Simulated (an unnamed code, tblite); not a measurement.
**The cluster C₂B₂: spin-state energies by level**

Aim: set other spin states of the cluster C₂B₂ against its singlet, on many levels of theory.

Method: as each input shows; program: unnamed code, Gaussian basis.

Levels to be run: triplet, relaxed (GFN1-xTB, GFN2-xTB, PBE0-D4/def2-TZVP, PBE-D4/def2-TZVP, r2SCAN-D4/def2-TZVP, HSE06-D4/def2-TZVP, BHLYP-D4/def2-TZVP, PBE-QIDH/def2-TZVP, r2SCAN0-D4/def2-TZVP, ωB97X-V/def2-TZVP, HF/6-31G, B3LYP-D4/6-31G, CCSD(T)/def2-TZVPP, MP2/def2-TZVP, RPA/def2-TZVP); quintet, relaxed (GFN1-xTB, GFN2-xTB, PBE0-D4/def2-TZVP, PBE-D4/def2-TZVP, r2SCAN-D4/def2-TZVP, HSE06-D4/def2-TZVP, BHLYP-D4/def2-TZVP, PBE-QIDH/def2-TZVP, r2SCAN0-D4/def2-TZVP, ωB97X-V/def2-TZVP, HF/6-31G, B3LYP-D4/6-31G, CCSD(T)/def2-TZVPP, MP2/def2-TZVP, RPA/def2-TZVP); broken-symmetry singlet, at the geometry of the singlet (PBE0-D4/def2-TZVP, PBE-D4/def2-TZVP, r2SCAN-D4/def2-TZVP); the singlet's energies come from earlier runs.

1 further run of the same task is left out (set aside as unsound or not needed). Runs told in other sessions of the task aren't counted.

## 1. The geometry

The geometry is that of the singlet, from an earlier relaxation (PBE0-D4/def2-TZVP). At that level it is the lowest of the isomers that a small search found.

4 atoms, charge 0, spin multiplicity 1.

Atoms are counted from 1 here; the program's logs count them from 0.

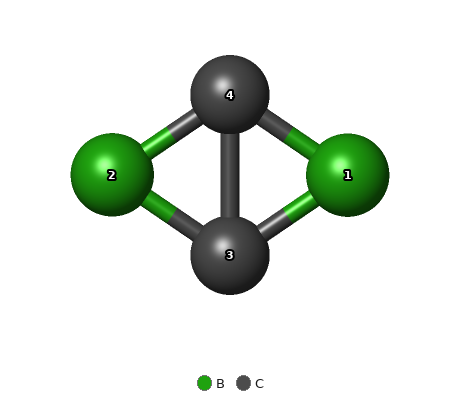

The geometry (boron green, carbon dark grey); atoms are numbered from 1 in the order of the file.

## 2. Relaxing the triplet

in.yaml reads:

```yaml
crystal:
  periodic: [false, false, false]
  atoms:
    - {symbol: B, position_ang: [0.824083, 0.675442, -0.633462]}
    - {symbol: B, position_ang: [-0.824050, -0.675487, 0.633438]}
    - {symbol: C, position_ang: [-0.454539, -0.108729, -0.707254]}
    - {symbol: C, position_ang: [0.454496, 0.108774, 0.707269]}
basis:
  gaussian: {orbitals: def2-TZVP}
magnetization: {spin_polarized: true, initial_magnetization: 2}
hamiltonian: {xc: pbe0, dispersion: d4}
scf: {lower_state_search: "off"}
output: {orbitals: {seedname: orbitals}}
relax: {f_tol: 0.02, max_steps: 100}
```

Started as:

```bash
> dft run in.yaml --threads 4 --pin off --events-out ev --progress --plain --max-ram 3916MiB
```

The program printed (excerpt; [...] marks lines left out):

```text
Functional definition: PBE0
  name "PBE0"
  cite "Adamo & Barone, J. Chem. Phys. 110, 6158 (1999) doi:10.1063/1.478522"
  cite "Perdew, Burke & Ernzerhof, Phys. Rev. Lett. 77, 3865 (1996) doi:10.1103/PhysRevLett.77.3865"
  parent pbe
[...]
698 factors; their error is unknown
[...]
mean field -3414.97541724 eV, -125.4980318302 hartree, gradient 5.0e-6 eV, S^2 2.006067; 0 other end points of the search recorded, 0 dependent functions left out
[...]
reference -3414.97544607 eV, -125.4980328894 hartree; 12, 10 occupied and 112, 114 virtual orbitals, 698 factors
[...]
relax step   5: F+E_penalty+E_count = -3415.46331452 eV  Δ(F+E_penalty+E_count) = -1.172e-3 eV  max|allowed force component| = 1.277e-2 eV/Å  Δτ_max = 0.0047 Å  (23 SCF iters, accepted)
Total energy: -3415.46334325 eV, -125.5159627802 hartree
Atom 0 at     0.847671     0.694825    -0.651601 Å, force    -0.012709    -0.010478     0.009779 eV/Å
Atom 1 at    -0.847685    -0.694812     0.651599 Å, force     0.012768     0.010405    -0.009805 eV/Å
Atom 2 at    -0.396559    -0.094891    -0.617081 Å, force     0.002535     0.000650     0.004003 eV/Å
Atom 3 at     0.396563     0.094878     0.617074 Å, force    -0.002594    -0.000577    -0.003977 eV/Å
Dipole moment:     0.000000    -0.000001    -0.000000 e Å
Checks for a lower state left out: stability, starts, cluster_reference, orbital_swaps, neighbouring_geometries, increment
```

It took 4.4 s on 4 threads of Arm Neoverse V1, shared host.

Step by step:

```csv
step,energy from step 1 (eV),largest force component (eV/Å)
1,0.0000,2.7862
2,-0.2435,2.0640
3,-0.3131,2.2716
4,-0.4145,0.1435
5,-0.4156,0.0128
```

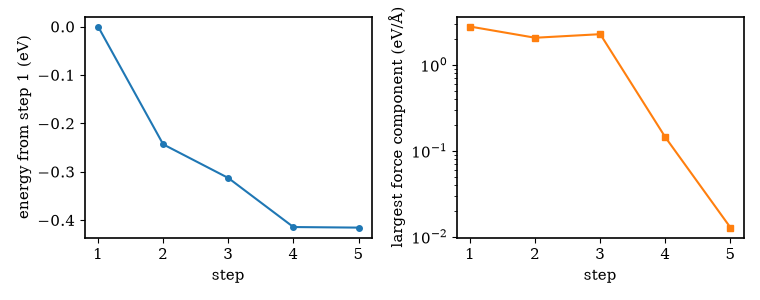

Energy and largest force along the relaxation.

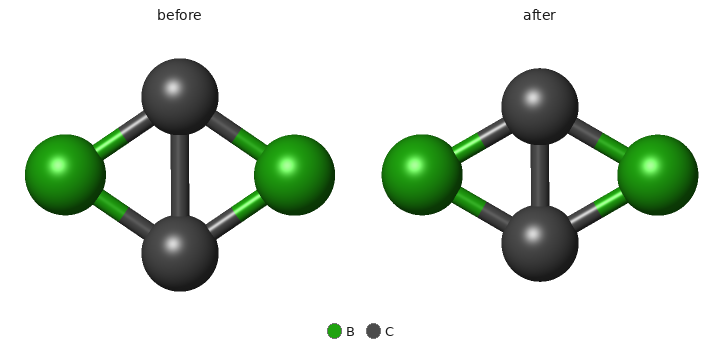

The geometry before (left) and after (right).

Distances of close pairs at the start and the end, largest changes first:

| bond | before (Å) | after (Å) | change (Å) |
| --- | --- | --- | --- |
| C3–C4 | 1.695 | 1.479 | -0.216 |
| B1–C4 | 1.502 | 1.474 | -0.028 |
| B1–C3 | 1.502 | 1.474 | -0.028 |
| B2–C3 | 1.502 | 1.474 | -0.028 |
| B2–C4 | 1.502 | 1.474 | -0.028 |

## 3. Triplet, GFN1-xTB

Tight binding, by tblite at 300 K electronic temperature and without a spin-polarisation term:

```python
tblite.interface.Calculator('GFN1-xTB', numbers, positions, charge=0, uhf=2).singlepoint()
```

Energy -182.1909 eV.

## 4. Triplet, GFN2-xTB

Tight binding, by tblite at 300 K electronic temperature and without a spin-polarisation term:

```python
tblite.interface.Calculator('GFN2-xTB', numbers, positions, charge=0, uhf=2).singlepoint()
```

Energy -173.4418 eV.

## 5. Triplet, PBE0-D4/def2-TZVP

start.molden holds the orbitals of an earlier run on this state, given as this run's starting guess.

in.yaml reads:

```yaml
crystal:
  periodic: [false, false, false]
  atoms:
    - {symbol: B, position_ang: [0.847671, 0.694825, -0.651601]}
    - {symbol: B, position_ang: [-0.847685, -0.694812, 0.651599]}
    - {symbol: C, position_ang: [-0.396559, -0.094891, -0.617081]}
    - {symbol: C, position_ang: [0.396563, 0.094878, 0.617074]}
basis:
  gaussian: {orbitals: def2-TZVP, initial_orbitals: start.molden}
magnetization: {spin_polarized: true, initial_magnetization: 2}
hamiltonian: {xc: pbe0, dispersion: d4}
output: {orbitals: {seedname: orbitals}}
```

Launched as before.

The program printed (excerpt; [...] marks lines left out):

```text
Functional definition: PBE0
  name "PBE0"
  cite "Adamo & Barone, J. Chem. Phys. 110, 6158 (1999) doi:10.1063/1.478522"
  cite "Perdew, Burke & Ernzerhof, Phys. Rev. Lett. 77, 3865 (1996) doi:10.1103/PhysRevLett.77.3865"
  parent pbe
[...]
698 factors; their error is unknown
[...]
mean field -3415.39111367 eV, -125.5133083921 hartree, gradient 8.4e-5 eV, S^2 2.007021; 1 other end points of the search recorded, 0 dependent functions left out
reference -3415.39114240 eV, -125.5133094478 hartree; 12, 10 occupied and 112, 114 virtual orbitals, 698 factors
Total energy: -3415.46334325 eV, -125.5159627801 hartree
```

Wall time 1.1 s (4 threads of Arm Neoverse V1, shared host).

HOMO -7.35 eV, LUMO -3.02 eV (over both spins); ⟨S²⟩ 2.007 (pure: 2.00).

## 6. Triplet, PBE-D4/def2-TZVP

Edit in.yaml of step 5 so:

```diff
@@ -10,3 +10,4 @@
 magnetization: {spin_polarized: true, initial_magnetization: 2}
-hamiltonian: {xc: pbe0, dispersion: d4}
+hamiltonian: {xc: pbe, dispersion: d4}
+scf: {omitted_lower_state_checks: [starts]}
 output: {orbitals: {seedname: orbitals}}
```

Same command.

The program printed (excerpt; [...] marks lines left out):

```text
Functional definition: PBE
  name "PBE"
  cite "Perdew, Burke & Ernzerhof, Phys. Rev. Lett. 77, 3865 (1996) doi:10.1103/PhysRevLett.77.3865"
  parent pbe
[...]
698 factors; their error is unknown
[...]
mean field -3415.02874048 eV, -125.4999914230 hartree, gradient 1.6e-5 eV, S^2 2.005837; 0 other end points of the search recorded, 0 dependent functions left out
reference -3415.02877791 eV, -125.4999927987 hartree; 12, 10 occupied and 112, 114 virtual orbitals, 698 factors
Total energy: -3415.11672881 eV, -125.5032249343 hartree
Checks for a lower state left out: starts
```

It took 0.86 s on 4 threads of Arm Neoverse V1, shared host.

Report: HOMO -6.11 eV, LUMO -4.08 eV (over both spins); ⟨S²⟩ 2.006 (pure: 2.00).

## 7. Triplet, r2SCAN-D4/def2-TZVP

Edit in.yaml of step 6 so:

```diff
@@ -10,3 +10,3 @@
 magnetization: {spin_polarized: true, initial_magnetization: 2}
-hamiltonian: {xc: pbe, dispersion: d4}
+hamiltonian: {xc: r2scan, dispersion: d4}
 scf: {omitted_lower_state_checks: [starts]}
```

Launched as before.

The program printed (excerpt; [...] marks lines left out):

```text
Functional definition: r2SCAN
  name "r2SCAN"
  cite "Furness, Kaplan, Ning, Perdew & Sun, J. Phys. Chem. Lett. 11, 8208 (2020) doi:10.1021/acs.jpclett.0c02405"
  cite "Furness, Kaplan, Ning, Perdew & Sun, J. Phys. Chem. Lett. 11, 9248 (2020) doi:10.1021/acs.jpclett.0c03077"
  parent r2scan
[...]
698 factors; their error is unknown
[...]
mean field -3417.92051484 eV, -125.6062621707 hartree, gradient 2.2e-5 eV, S^2 2.009554; 0 other end points of the search recorded, 0 dependent functions left out
reference -3417.92052995 eV, -125.6062627261 hartree; 12, 10 occupied and 112, 114 virtual orbitals, 698 factors
Total energy: -3417.93880280 eV, -125.6069342408 hartree
Checks for a lower state left out: starts
```

Wall time 2.2 s (4 threads of Arm Neoverse V1, shared host).

HOMO -6.44 eV, LUMO -3.61 eV (over both spins); ⟨S²⟩ 2.010 (pure: 2.00).

## 8. Triplet, HSE06-D4/def2-TZVP

Edit in.yaml of step 7 so:

```diff
@@ -10,3 +10,3 @@
 magnetization: {spin_polarized: true, initial_magnetization: 2}
-hamiltonian: {xc: r2scan, dispersion: d4}
+hamiltonian: {xc: hse06, dispersion: d4}
 scf: {omitted_lower_state_checks: [starts]}
```

The command is unchanged.

The program printed (excerpt; [...] marks lines left out):

```text
Functional definition: HSE06
  name "HSE06"
  cite "Heyd, Scuseria & Ernzerhof, J. Chem. Phys. 118, 8207 (2003) doi:10.1063/1.1564060"
  cite "Krukau, Vydrov, Izmaylov & Scuseria, J. Chem. Phys. 125, 224106 (2006) doi:10.1063/1.2404663"
  cite "Heyd & Scuseria, J. Chem. Phys. 120, 7274 (2004) doi:10.1063/1.1668634"
  cite "Ernzerhof & Perdew, J. Chem. Phys. 109, 3313 (1998) doi:10.1063/1.476928"
[...]
698 factors; their error is unknown
55 factors; integrals over basis functions are off by at most 9.3e-7 eV
[...]
mean field -3415.18128451 eV, -125.5055973126 hartree, gradient 9.3e-6 eV, S^2 2.007026; 0 other end points of the search recorded, 0 dependent functions left out
reference -3415.18132280 eV, -125.5055987198 hartree; 12, 10 occupied and 112, 114 virtual orbitals, 698 factors
Total energy: -3415.24837331 eV, -125.5080627807 hartree
Checks for a lower state left out: starts
```

It took 1.2 s on 4 threads of Arm Neoverse V1, shared host.

From the report: HOMO -6.95 eV, LUMO -3.41 eV (over both spins); ⟨S²⟩ 2.007 (pure: 2.00).

## 9. Triplet, BHLYP-D4/def2-TZVP

Edit in.yaml of step 8 so:

```diff
@@ -10,3 +10,3 @@
 magnetization: {spin_polarized: true, initial_magnetization: 2}
-hamiltonian: {xc: hse06, dispersion: d4}
+hamiltonian: {xc: {name: BHLYP}, dispersion: d4}
 scf: {omitted_lower_state_checks: [starts]}
```

Same command.

The program printed (excerpt; [...] marks lines left out):

```text
Functional definition: BHLYP
  name "BHLYP"
  cite "Becke, J. Chem. Phys. 98, 1372 (1993) doi:10.1063/1.464304"
  cite "Becke, Phys. Rev. A 38, 3098 (1988) doi:10.1103/PhysRevA.38.3098"
  cite "Lee, Yang & Parr, Phys. Rev. B 37, 785 (1988) doi:10.1103/PhysRevB.37.785"
[...]
860 factors; their error is unknown
[...]
mean field -3417.91726228 eV, -125.6061426413 hartree, gradient 1.7e-5 eV, S^2 2.007851; 0 other end points of the search recorded, 0 dependent functions left out
reference -3417.91740382 eV, -125.6061478428 hartree; 12, 10 occupied and 112, 114 virtual orbitals, 860 factors
Total energy: -3418.02896517 eV, -125.6102476469 hartree
Checks for a lower state left out: starts
```

It took 1.2 s on 4 threads of Arm Neoverse V1, shared host.

From the report: HOMO -8.43 eV, LUMO -2.18 eV (over both spins); ⟨S²⟩ 2.008 (pure: 2.00).

## 10. Triplet, PBE-QIDH/def2-TZVP

Edit in.yaml of step 9 so:

```diff
@@ -10,4 +10,3 @@
 magnetization: {spin_polarized: true, initial_magnetization: 2}
-hamiltonian: {xc: {name: BHLYP}, dispersion: d4}
+hamiltonian: {xc: {name: PBE-QIDH}}
 scf: {omitted_lower_state_checks: [starts]}
-output: {orbitals: {seedname: orbitals}}
```

Launched as before.

The program printed (excerpt; [...] marks lines left out):

```text
Functional definition: PBE-QIDH
  name "PBE-QIDH"
  cite "Brémond, Sancho-García, Pérez-Jiménez & Adamo, J. Chem. Phys. 141, 031101 (2014) doi:10.1063/1.4890314"
  cite "Perdew, Burke & Ernzerhof, Phys. Rev. Lett. 77, 3865 (1996) doi:10.1103/PhysRevLett.77.3865"
[...]
782 factors; integrals over basis functions are off by at most 7.9e-4 eV
[...]
mean field -3410.22948806 eV, -125.3236221497 hartree, gradient 2.0e-6 eV, S^2 2.009687; 0 other end points of the search recorded, 0 dependent functions left out
4 core orbitals not correlated: weight in the atoms' cores, before any rotation towards them, 1.000 or more for the frozen orbitals, at most 0.000 for the correlated occupied ones
reference -3410.22950012 eV, -125.3236225930 hartree; 8, 6 occupied and 112, 114 virtual orbitals, 782 factors
second order -12.96283321 eV of doubles, -0.00000000 eV of singles
Total energy: -3414.55044453 eV, -125.4824143709 hartree
Checks for a lower state left out: starts
```

Run time: 1.6 s. Hardware: 4 threads of Arm Neoverse V1, shared host.

From the report: ⟨S²⟩ 2.010 (pure: 2.00).

## 11. Triplet, r2SCAN0-D4/def2-TZVP

Edit in.yaml of step 10 so:

```diff
@@ -10,3 +10,4 @@
 magnetization: {spin_polarized: true, initial_magnetization: 2}
-hamiltonian: {xc: {name: PBE-QIDH}}
+hamiltonian: {xc: {name: r2SCAN0}, dispersion: d4}
 scf: {omitted_lower_state_checks: [starts]}
+output: {orbitals: {seedname: orbitals}}
```

The command is unchanged.

The program printed (excerpt; [...] marks lines left out):

```text
Functional definition: r2SCAN0
  name "r2SCAN0"
  cite "Bursch, Neugebauer, Ehlert & Grimme, J. Chem. Phys. 156, 134105 (2022) doi:10.1063/5.0086040"
  cite "Furness, Kaplan, Ning, Perdew & Sun, J. Phys. Chem. Lett. 11, 8208 (2020) doi:10.1021/acs.jpclett.0c02405"
  cite "Furness, Kaplan, Ning, Perdew & Sun, J. Phys. Chem. Lett. 11, 9248 (2020) doi:10.1021/acs.jpclett.0c03077"
  parent r2scan
[...]
698 factors; their error is unknown
[...]
mean field -3417.57288548 eV, -125.5934870273 hartree, gradient 8.5e-6 eV, S^2 2.009484; 0 other end points of the search recorded, 0 dependent functions left out
reference -3417.57289731 eV, -125.5934874620 hartree; 12, 10 occupied and 112, 114 virtual orbitals, 698 factors
Total energy: -3417.59492847 eV, -125.5942970923 hartree
Checks for a lower state left out: starts
```

Run time: 2.2 s. Hardware: 4 threads of Arm Neoverse V1, shared host.

HOMO -7.58 eV, LUMO -2.72 eV (over both spins); ⟨S²⟩ 2.009 (pure: 2.00).

## 12. Triplet, ωB97X-V/def2-TZVP

Edit in.yaml of step 11 so:

```diff
@@ -10,3 +10,3 @@
 magnetization: {spin_polarized: true, initial_magnetization: 2}
-hamiltonian: {xc: {name: r2SCAN0}, dispersion: d4}
+hamiltonian: {xc: {name: wB97X-V}}
 scf: {omitted_lower_state_checks: [starts]}
```

Launched as before.

The program printed (excerpt; [...] marks lines left out):

```text
Functional definition: wB97X-V
  name "wB97X-V"
  cite "Mardirossian & Head-Gordon, Phys. Chem. Chem. Phys. 16, 9904 (2014) doi:10.1039/C3CP54374A"
  cite "Becke, J. Chem. Phys. 107, 8554 (1997) doi:10.1063/1.475007"
  cite "Vydrov & Van Voorhis, J. Chem. Phys. 133, 244103 (2010) doi:10.1063/1.3521275"
[...]
      + integral(e_c_pw_opposite_spin*poly(b97_u_opposite, cos0, cos1)) + vv10(b, c)
[...]
698 factors; their error is unknown
170 factors; integrals over basis functions are off by at most 1.2e-5 eV
[...]
mean field -3418.73354837 eV, -125.6361406016 hartree, gradient 1.1e-5 eV, S^2 2.005337; 0 other end points of the search recorded, 0 dependent functions left out
reference -3418.73354826 eV, -125.6361405977 hartree; 12, 10 occupied and 112, 114 virtual orbitals, 698 factors
Total energy: -3418.73354826 eV, -125.6361405977 hartree
Checks for a lower state left out: starts
```

Wall time 2.8 s (4 threads of Arm Neoverse V1, shared host).

HOMO -9.61 eV, LUMO -1.21 eV (over both spins); ⟨S²⟩ 2.005 (pure: 2.00).

## 13. Triplet, HF/6-31G

Edit in.yaml of step 12 so:

```diff
@@ -8,5 +8,5 @@
 basis:
-  gaussian: {orbitals: def2-TZVP, initial_orbitals: start.molden}
+  gaussian: {orbitals: 6-31G}
 magnetization: {spin_polarized: true, initial_magnetization: 2}
-hamiltonian: {xc: {name: wB97X-V}}
+hamiltonian: {xc: hf}
 scf: {omitted_lower_state_checks: [starts]}
```

Launched as before.

The program printed (excerpt; [...] marks lines left out):

```text
Functional definition: HF
  name "HF"
  cite "Fock, Z. Phys. 61, 126 (1930) doi:10.1007/BF01340294"
  parent pbe
[...]
506 factors; integrals over basis functions are off by at most 1.8e-4 eV
[...]
mean field -3395.40127754 eV, -124.7786954641 hartree, gradient 2.0e-5 eV, S^2 2.009845; 0 other end points of the search recorded, 0 dependent functions left out
reference -3395.40127754 eV, -124.7786954641 hartree; 12, 10 occupied and 24, 26 virtual orbitals, 506 factors
Total energy: -3395.40127754 eV, -124.7786954641 hartree
Checks for a lower state left out: starts
```

Run time: 0.15 s. Hardware: 4 threads of Arm Neoverse V1, shared host.

From the report: HOMO -9.88 eV, LUMO 0.85 eV (over both spins); ⟨S²⟩ 2.010 (pure: 2.00).

## 14. Triplet, B3LYP-D4/6-31G

Edit in.yaml of step 13 so:

```diff
@@ -10,3 +10,3 @@
 magnetization: {spin_polarized: true, initial_magnetization: 2}
-hamiltonian: {xc: hf}
+hamiltonian: {xc: {name: B3LYP}, dispersion: d4}
 scf: {omitted_lower_state_checks: [starts]}
```

Launched as before.

The program printed (excerpt; [...] marks lines left out):

```text
Functional definition: B3LYP
  name "B3LYP"
  cite "Stephens, Devlin, Chabalowski & Frisch, J. Phys. Chem. 98, 11623 (1994) doi:10.1021/j100096a001"
  cite "Becke, Phys. Rev. A 38, 3098 (1988) doi:10.1103/PhysRevA.38.3098"
  cite "Lee, Yang & Parr, Phys. Rev. B 37, 785 (1988) doi:10.1103/PhysRevB.37.785"
  cite "Vosko, Wilk & Nusair, Can. J. Phys. 58, 1200 (1980) doi:10.1139/p80-159"
[...]
506 factors; integrals over basis functions are off by at most 1.8e-4 eV
[...]
mean field -3417.05194998 eV, -125.5743430007 hartree, gradient 9.4e-6 eV, S^2 2.004139; 0 other end points of the search recorded, 0 dependent functions left out
reference -3417.05215082 eV, -125.5743503816 hartree; 12, 10 occupied and 24, 26 virtual orbitals, 506 factors
Total energy: -3417.19790119 eV, -125.5797066089 hartree
Checks for a lower state left out: starts
```

Run time: 0.4 s. Hardware: 4 threads of Arm Neoverse V1, shared host.

From the report: HOMO -6.68 eV, LUMO -3.08 eV (over both spins); ⟨S²⟩ 2.004 (pure: 2.00).

## 15. Triplet, CCSD(T)/def2-TZVPP

Edit in.yaml of step 14 so:

```diff
@@ -8,6 +8,6 @@
 basis:
-  gaussian: {orbitals: 6-31G}
+  gaussian: {orbitals: def2-TZVPP, initial_orbitals: start.molden}
 magnetization: {spin_polarized: true, initial_magnetization: 2}
-hamiltonian: {xc: {name: B3LYP}, dispersion: d4}
-scf: {omitted_lower_state_checks: [starts]}
+correlation: {method: ccsd_t}
+scf: {omitted_lower_state_checks: [starts, cluster_reference]}
 output: {orbitals: {seedname: orbitals}}
```

The command is unchanged.

The program printed (excerpt; [...] marks lines left out):

```text
Functional definition: HF
  name "HF"
  cite "Fock, Z. Phys. 61, 126 (1930) doi:10.1007/BF01340294"
  parent pbe
[...]
782 factors; integrals over basis functions are off by at most 7.9e-4 eV
[...]
mean field -3398.90648526 eV, -124.9075094718 hartree, gradient 2.9e-6 eV, S^2 2.012363; 0 other end points of the search recorded, 0 dependent functions left out
[...]
reference -3398.90648526 eV, -124.9075094718 hartree; 8, 6 occupied and 112, 114 virtual orbitals, 782 factors
second order -11.27213256 eV of doubles, -0.00000000 eV of singles
cycle   1  -11.13875988 eV  change    1.3e-1 eV  update   9.0e-2
[...]
cycle  12  -11.59136838 eV  change    7.5e-6 eV  update   5.0e-6
perturbative correction -0.76157145 eV, -0.0279872345 hartree
Total energy: -3411.25942509 eV, -125.3614716373 hartree
Checks for a lower state left out: starts, cluster_reference
```

Run time: 5 s. Hardware: 4 threads of Arm Neoverse V1, shared host; peak memory 0.87 GiB.

Report: Hartree-Fock HOMO -10.28 eV, LUMO 0.69 eV (over both spins); ⟨S²⟩ 2.012 (pure: 2.00); T1 0.021.

## 16. Triplet, MP2/def2-TZVP

Edit in.yaml of step 15 so:

```diff
@@ -8,6 +8,6 @@
 basis:
-  gaussian: {orbitals: def2-TZVPP, initial_orbitals: start.molden}
+  gaussian: {orbitals: def2-TZVP, initial_orbitals: start.molden}
 magnetization: {spin_polarized: true, initial_magnetization: 2}
-correlation: {method: ccsd_t}
-scf: {omitted_lower_state_checks: [starts, cluster_reference]}
+correlation: {method: mp2}
+scf: {omitted_lower_state_checks: [starts]}
 output: {orbitals: {seedname: orbitals}}
```

The command is unchanged.

The program printed (excerpt; [...] marks lines left out):

```text
Functional definition: HF
  name "HF"
  cite "Fock, Z. Phys. 61, 126 (1930) doi:10.1007/BF01340294"
  parent pbe
[...]
782 factors; integrals over basis functions are off by at most 7.9e-4 eV
[...]
mean field -3398.90648526 eV, -124.9075094718 hartree, gradient 2.9e-6 eV, S^2 2.012363; 0 other end points of the search recorded, 0 dependent functions left out
4 core orbitals not correlated: weight in the atoms' cores, before any rotation towards them, 1.000 or more for the frozen orbitals, at most 0.000 for the correlated occupied ones
reference -3398.90648526 eV, -124.9075094718 hartree; 8, 6 occupied and 112, 114 virtual orbitals, 782 factors
second order -11.27213256 eV of doubles, -0.00000000 eV of singles
Total energy: -3410.17861782 eV, -125.3217527027 hartree
Checks for a lower state left out: starts
```

Wall time 0.6 s (4 threads of Arm Neoverse V1, shared host).

Report: Hartree-Fock HOMO -10.28 eV, LUMO 0.69 eV (over both spins); ⟨S²⟩ 2.012 (pure: 2.00).

## 17. Triplet, RPA/def2-TZVP

Edit in.yaml of step 16 so:

```diff
@@ -10,4 +10,4 @@
 magnetization: {spin_polarized: true, initial_magnetization: 2}
-correlation: {method: mp2}
+hamiltonian: {xc: pbe}
+correlation: {method: rpa}
 scf: {omitted_lower_state_checks: [starts]}
-output: {orbitals: {seedname: orbitals}}
```

Same command.

The program printed (excerpt; [...] marks lines left out):

```text
Functional definition: PBE
  name "PBE"
  cite "Perdew, Burke & Ernzerhof, Phys. Rev. Lett. 77, 3865 (1996) doi:10.1103/PhysRevLett.77.3865"
  parent pbe
[...]
782 factors; integrals over basis functions are off by at most 7.9e-4 eV
[...]
mean field -3415.02872701 eV, -125.4999909280 hartree, gradient 2.9e-6 eV, S^2 2.005837; 0 other end points of the search recorded, 0 dependent functions left out
4 core orbitals not correlated: weight in the atoms' cores, before any rotation towards them, 1.000 or more for the frozen orbitals, at most 0.000 for the correlated occupied ones
reference -3398.06788209 eV, -124.8766913738 hartree; 8, 6 occupied and 112, 114 virtual orbitals, 782 factors
Total energy: -3416.93419850 eV, -125.5700157137 hartree
Checks for a lower state left out: starts
```

Run time: 1.3 s. Hardware: 4 threads of Arm Neoverse V1, shared host.

From the report: ⟨S²⟩ 2.006 (pure: 2.00).

[end of part 1 of 3]
